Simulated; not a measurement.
**BN: density, localisation and related maps**

The calculation's input:

```
crystal:
  lattice:
    - [2.5956647953, 0.0, 0.0]
    - [-1.2978323977, 2.1683338019, 0.0]
    - [0.0, 0.0, 7.0340971178]
  atoms:
    - { symbol: B, position: [0.3333333333, 0.6666666667, 0.25] }
    - { symbol: B, position: [0.6666666667, 0.3333333333, 0.75] }
    - { symbol: "N", position: [0.3333333333, 0.6666666667, 0.75] }
    - { symbol: "N", position: [0.6666666667, 0.3333333333, 0.25] }
basis:
  ecutwfc: 520.0
kpoints:
  mp_grid: { grid: [12, 12, 4] }
hamiltonian:
  xc: pbesol
  pseudopotentials: { kind: paw, paw: { folder: soft_1 } }
scf:
  occupations: { method: gaussian, width: 0.05 }
output:
  forces: true
  stress: true
  eigenvalues: true
  write_density: true
  write_potential: true
  elf: true
  volumetric_format: npy
relax:
  adjacent_minimum: "off"
  f_tol: 0.01
  max_steps: 30
```

Command:

```sh
dft run input.yaml --threads 1 --pin off --max-ram 2048MiB --backend cpu --events-out ev --progress --plain --runs-dir out
```

Below, planes, directions and counts refer to the conventional cell (a = 2.60 Å, b = 4.34 Å, c = 7.03 Å, α = 90.00°, β = 90.00°, γ = 90.00°).

The fields are those of the relaxed geometry.

Space group Cmcm; changed on purpose from its base cell (normal strain along x +0.0367, normal strain along z +0.0000); computed pressure about −11 GPa in this cell; PAW files of the earlier set (soft_1).

These are results of an electronic-structure code, DFT PBEsol, scalar-relativistic, plane waves, PAW, not measurements.

In a PAW calculation such maps are meaningful between the atoms, not at the nuclei.

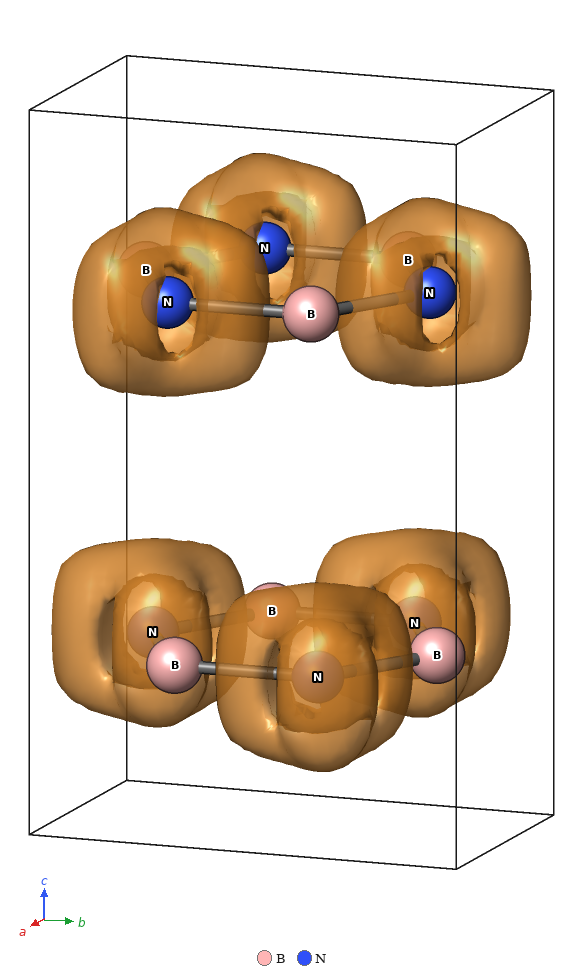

Figure 1. Isosurface of the electron localisation function at 0.75 (orange), seen slightly off an axis. Only the valence region is drawn (cores and ρ < 0.01 e/Å³ removed). Sticks mark near contacts.

Describe the localisation domains.

Answer. The surface consists of four regions on N in which the atom's valence shell and bonds are merged, counted in one cell of 8 atoms. Regions shared between cells count once. Along the contacts the grid gives the following. B–N (1.45 Å): the ELF peaks at about 0.95 between the atoms (a polar covalent bond).

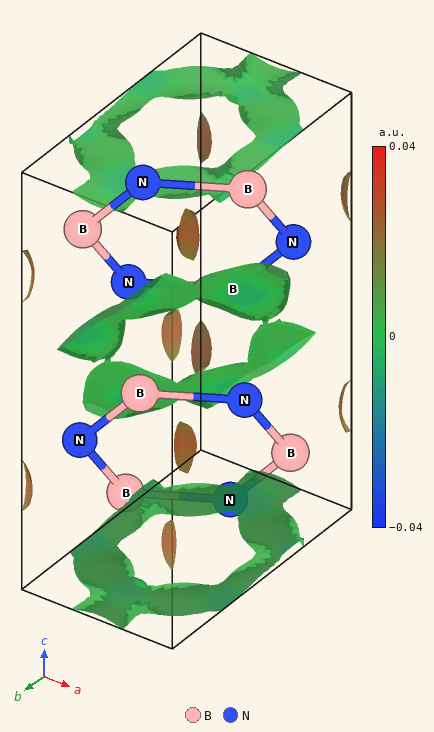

Figure 2. Non-covalent interaction (NCI) plot: the surface where the reduced density gradient is 0.4, for densities under 0.05 a.u., coloured by sign(λ₂)ρ; seen at an oblique angle.

Identify the weak interactions.

Answer.
- Extended surface: a weak contact (green)
- Sheets between layers or molecules: a weak contact (green)
- Inside the ring or cage of B and N: steric crowding (red) (×4)

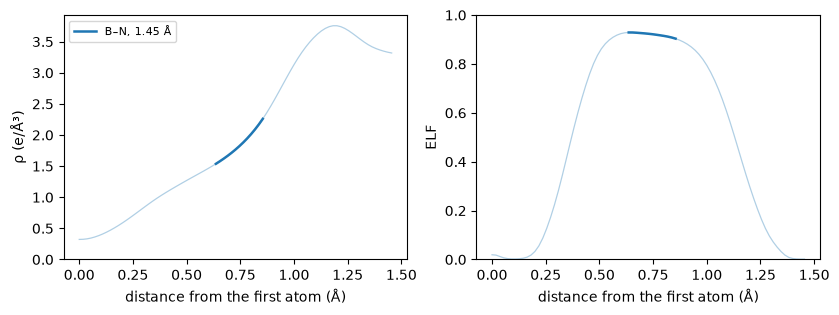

Figure 3. Valence charge density (pseudo) and electron localisation function along straight lines between neighbouring atoms. Thin, pale parts lie inside the atomic spheres.

What kind of bonding do the profiles show?

Answer. B–N (1.45 Å): the density is about 1.8 e/Å³ at the midpoint; the ELF peaks at about 0.95 between the atoms (a polar covalent bond).

Does the calculation give a band gap?

Answer. It is gapped, with a Kohn–Sham gap of 4.1 eV on the k-point mesh, an upper bound to the gap of this method.

Timing: the PBEsol relaxation behind this (4 atoms in its input) took 5.9 s of wall time on one thread of AMD EPYC 9R45 (Zen 5), with a peak memory of 0.41 GiB. The host was shared, so the time is rough. The program was a development build.
